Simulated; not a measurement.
# La_Hf in HfO2 (P2_1/c), charge +1, part 2 of 2

One charge state (+1) of a substitutional impurity in HfO2 (P2_1/c), run in a cell of 96 host atoms with 1 Hf taken out and 1 La put in.

Plane-wave PAW DFT, r2SCAN; relaxation and single points of a defect supercell at fixed charge in a uniform background.

So far: The structure; Relaxing the atoms, r2SCAN.

## 3. Levels and charges at this geometry

Level of this step: plane-wave PAW DFT, r2SCAN; single point of a charged defect supercell on the structure relaxed with r2SCAN; PAW set soft_1.

The relaxed structure is kept and the sampling changed to a 2×2×2 shifted mesh. This run also reports how far each state near the gap is spread.

The sampling is now a 2×2×2 shifted mesh.

qp1.point/input.yaml reads:

```yaml
crystal:
  checkpoint: "../qp1.relax_smeared.run"
  host: checkpoint
total_charge: 1
basis:
  ecutwfc: 500
  xc_grid: 2
hamiltonian:
  xc: r2scan
  pseudopotentials: { kind: paw, paw: { folder: soft_1 } }
kpoints:
  mp_grid: { grid: [2, 2, 2], shift: [0.5, 0.5, 0.5] }
scf:
  occupations: { method: fermi_dirac, width: 0.01 }
  max_iter: 60
output:
  forces: true
  eigenvalues: true
  charged_corrections:
    epsilon: [[5.04, 0.0, 0.14], [0.0, 5.07, 0.0], [0.14, 0.0, 4.75]]
    static_epsilon: [[20.65, 0.0, 1.35], [0.0, 18.84, 0.0], [1.35, 0.0, 15.26]]
    defect_position: [0.638089, 0.520914, 0.604131]
  eigenstates: { localisation: true }
  populations: true
  band_densities: [{ bands: [v1, v1] }, { bands: [c1, c1] }]
  write_density: true
  write_potential: true
  volumetric_format: npy
  elf: true
checkpoint:
  read: "../qp1.relax_smeared.run"
  write: "../qp1.point.run"
  compress: false
  write_wavefunctions: false
  write_every: 100000
```

The run is started by

```bash
dft run input.yaml --threads 10 --pin off --max-ram 37683MiB --backend cuda --events-out ev --progress --plain --runs-dir out
```

Numbers of over 12 decimals in the logs are rounded to 6 here.

What it wrote:

```text
[...]
crystal.checkpoint: the structure is that of <dir>, a `relax` run, at its step 9: its result, under r2scan at a charge of 1 e; 96 atoms read, 0 with a starting moment; crystal.structure_sha256 for this input is
La: projections on atomic orbitals take those of the free atom [Kr 4d10] 4f0 5s2 5p6 5d1 6s2, of charge +0.00 (hamiltonian.pseudopotentials.projection_atoms); the dataset's partial waves leave at most 1.9e-5 of an orbital's norm unspanned inside its sphere
[...]
GPU FFT provider: cuFFT
GPU libraries: cuBLAS 13.8.2, cuFFT 12.4.0, cuSOLVER 12.3.4
Crystal: 96 atoms, lattice volume = 1107.655 Å³
Basis set: ecut = 500 eV, 28081 PW (Γ), exchange–correlation on 150×160×160 points (8 copies of the dense FFT grid, shifted against one another)
Bands: 720, of which v1, the nominal top of the filled ones, is band 600 counted from 1 (599 counted from 0)
Symmetry: 1 space group operations
[...]
k-points: 4 of 8 (time reversal used)
[...]
GPU buffer pool allocated for 480000 grid points (all kernels)
[...]
SCF iter  16: F=-530608.184446 eV  HF=-530608.184446 eV  |F-HF|=5.61e-8  |Δ(HF+E_count)|=   3.63e-8  Δρ=2.06e-6  dr2=6.29e-8  dr2_τ=1.29e-9  ethr=8.33e-12  ⟨swp⟩=10.0  Hψ=26084  notcnv=0
SCF 1 converged in 16 iterations: F = -530608.184446 eV  dr2 = 6.29e-8
[...]
SCF converged after 16 iterations
Free energy (F): -530608.184446 eV
[...]
Internal energy: -530608.168695 eV  (E = F + TS)
E sigma→0 (E₀):  -530608.176571 eV
Entropy (-TS):   -0.015751 eV (-0.164 meV/atom)
Fermi energy:    12.467014 eV
[...]
--- Forces (eV/Å), atoms counted from 1 ---
  atom   1  Hf     0.00532871    -0.01906022     0.00671411
  atom   2  Hf    -0.02843425    -0.02663525    -0.00047120
  [... 19 atoms left out ...]
  atom  22  O      0.02676621     0.03953886    -0.01994633
  [... 30 atoms left out ...]
  atom  53  O      0.02137542    -0.00763307    -0.00003102
  [... 14 atoms left out ...]
  atom  68  O      0.02896156     0.03814787     0.02118988
  [... 15 atoms left out ...]
  atom  84  O      0.01104994    -0.03059692     0.05754917
  [... 2 atoms left out ...]
  atom  87  Hf    -0.01671719    -0.01059590    -0.04338790
  atom  88  La    -0.04647243     0.02951370    -0.01930938
  [... 1 atom left out ...]
  atom  90  O     -0.01401433    -0.02626349     0.02696998
  atom  91  O      0.00193290     0.00010173     0.01910968
  [... 1 atom left out ...]
  atom  93  O      0.00686555    -0.02798532     0.01276792
  [... 3 atoms left out ...]
  max |Σ_I F_I| component: 1.95e-3 eV/Å
[...]
F Makov-Payne    = n/a  (the rows are of the electrons' constant alone; dft place-levels tells what screens the charge)
[...]
--- Band table (eV) ---
[...]
[... further k-points left out ...]
--- Löwdin populations: 96 sites ---
  site symbol       q [e]
     0     Hf     24.5012
     1     Hf     24.5046
  [... 19 atoms left out ...]
    21      O      6.5523
  [... 30 atoms left out ...]
    52      O      6.6531
  [... 14 atoms left out ...]
    67      O      6.6310
  [... 15 atoms left out ...]
    83      O      6.5971
  [... 2 atoms left out ...]
    86     Hf     24.4719
    87     La     10.2372
  [... 1 atom left out ...]
    89      O      6.6615
    90      O      6.6646
  [... 1 atom left out ...]
    92      O      6.5751
  [... 3 atoms left out ...]
  spilling = 0.002637 (of n_electrons = 1200.000000)
--- Band densities, each state counted as filled ---
  window                                       electrons  max residual (eV)  cut levels
  bands: [v1, v1]                               2.000000             2.6e-9           0
  bands: [c1, c1]                               2.000000             3.4e-8           0
```

Run time: 14 s. Hardware: 1 × NVIDIA H100 80GB HBM3 with 10 threads of AMD EPYC 7R13 (Zen 3), shared host; peak memory 4 GiB.

Under r2SCAN at a 2×2×2 shifted mesh the largest force component on this structure is 0.07 eV/Å.

States next to the filling edge at the first k-point, on the run's own zero (eigenstates.tsv). The participation number counts the atoms that a state is spread over, of 96; bands count from 0.

```tsv
spin	band	energy (eV)	occupation	participation	largest share on	share
both	594	12.161	2.00	48.1	O71	0.04
both	595	12.193	2.00	53.9	O94	0.04
both	596	12.264	2.00	22.6	O93	0.16
both	597	12.297	2.00	27.4	O68	0.08
both	598	12.393	2.00	21.6	O22	0.12
both	599	12.440	1.88	36.3	O71	0.05
both	600	12.490	0.18	35.7	O22	0.08
both	601	17.407	0.00	56.5	Hf28	0.04
both	602	17.482	0.00	56.7	Hf26	0.04
both	603	17.616	0.00	60.7	Hf2	0.04
both	604	17.732	0.00	53.7	Hf52	0.04
```

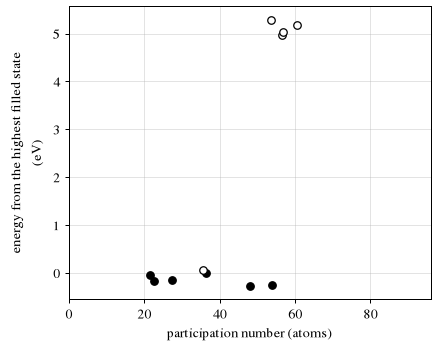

States next to the filling edge at the first k-point: energy against spread. Filled marks are occupied, open marks empty.

Valence electrons by atom (Löwdin), nearest atoms first, with the excess over far atoms of the same element, which can also hold differences between inequivalent host sites (the log counts sites from 0):

```tsv
atom	distance from the centre (Å)	electrons	excess
La88	0.14	10.237	-
O93	2.24	6.575	-0.114
O91	2.29	6.665	-0.024
O22	2.35	6.552	-0.137
O84	2.35	6.597	-0.092
O90	2.39	6.661	-0.027
O68	2.39	6.631	-0.058
O53	2.42	6.653	-0.036
```

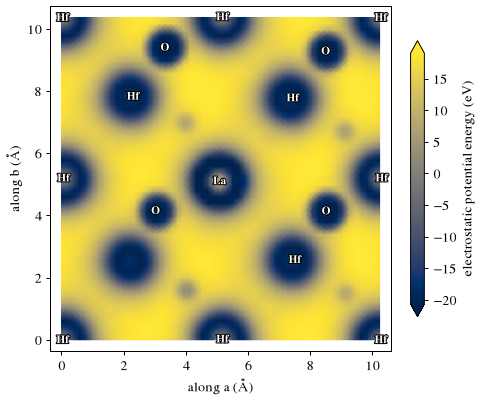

Electrostatic potential energy in the ab plane at fractional z = 0.604, through the centre, with atoms of Hf and O and La within 0.45 Å of it. With pseudopotentials it is smooth inside the atoms' cores, unlike the true potential.

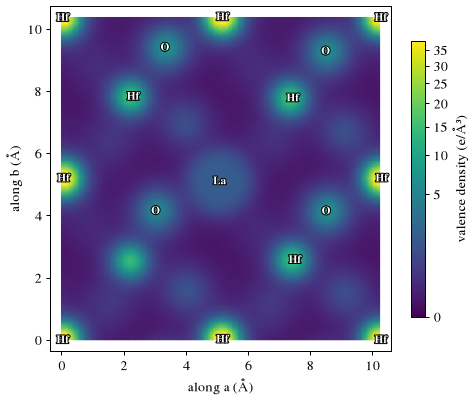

Valence density in the ab plane at fractional z = 0.604, through the centre, with atoms of Hf and O and La within 0.45 Å of it. It is the smooth field of the valence electrons, not physical close to the nuclei. The colour scale is stretched toward low values.

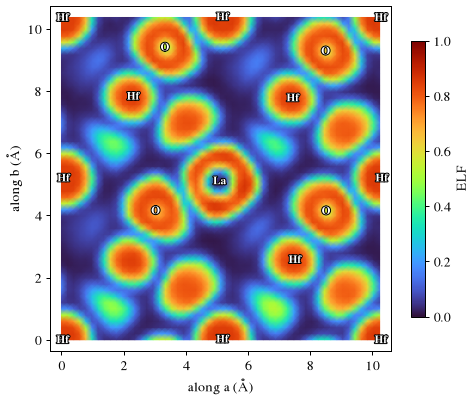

ELF in the ab plane at fractional z = 0.604, through the centre, with atoms of Hf and O and La within 0.45 Å of it. It is the smooth field of the valence electrons, not physical close to the nuclei.

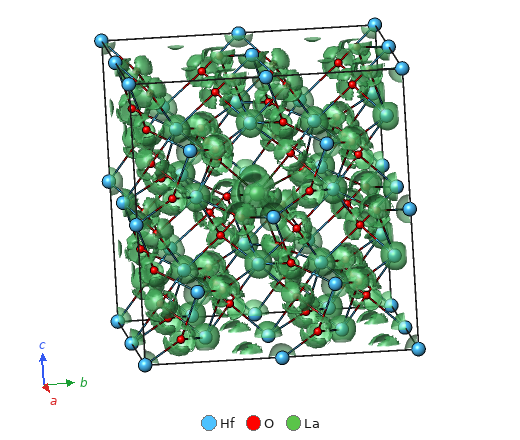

Surface of ELF = 0.82. Bonds to atoms that aren't drawn are left out.

From the caveats of place-levels on the r2SCAN run of this state at a 2×2×2 shifted mesh, each cut to its opening words:

- charge +1: it parts from the run at its places by a charge that spreads by about 4.5 Å along one vector (1.8 Å or more is wide), by its potential at epsilon [[5.04, 0, [...]
- charge +1: its displacements don't fall off away from the defect: farther atoms stand 0.022 Å off the host's places

## 4. Summary of results

```yaml
charge: +1
total_moment: none, the run has no spin polarisation
energy_over_the_lowest_state_of_this_charge_uncorrected: 0.24 eV
energy_gained_in_the_first_finished_relaxation_of_this_state_as_set_up: 4.34 eV, from the randomly displaced start
largest_displacement_from_the_ideal_sites: 0.35 Å
neighbours_of_la88: O 2.24, O 2.26, O 2.31, O 2.41, O 2.42, O 2.43, O 2.44 Å
move_of_la88_off_its_site: 0.14 Å
states_at_the_filling_edge: filled in part
```

At charge +1 the cell relaxes by 4.34 eV from its start (a figure that depends in part on that start) in its first finished relaxation; after the last one (r2SCAN) atoms stand up to 0.35 Å from the ideal sites. place-levels (r2SCAN) holds charge +1 at 2 μB (lowest) and 0 μB (0.23 eV over the lowest), and puts (+1/0) at -0.04 eV (with band filling) above the valence top, with a gap of 4.60 eV. Another run of this charge, with another spin or start, lies 0.24 eV lower under r2SCAN at a 2×2×2 shifted mesh, so this is not the ground state. The energy fell by 4.339 eV from the randomly displaced start; against the sites as typed, O22 ends farthest off, by 0.35 Å, once the mean shift is taken out. Under r2SCAN at a 2×2×2 shifted mesh, some levels at the filling edge are filled in part, under a smearing of 0.01 eV. Fixed occupations did not converge here, and a width of 0.01 eV did. Limits: r2SCAN makes the gap too small and tends to spread out bound carriers; spin–orbit coupling, which can matter with heavy atoms, is left out.

[Logs are printed without paths, hosts, clocks, repeated set-up lines and the standing remarks that a program may print on its own settings, such as how far it seeks lower states.]

[Hosts, paths, dates, database ids (printed as entryN), source tags and the programs' standing remarks are cut or masked in the printed files.]

[A defect's name tells the site on which it was built; relaxed atoms can leave that site.]

[For some hosts the program warned that the k-mesh of the response run may be too coarse for force constants and the static dielectric constant; such warnings are not shown here.]
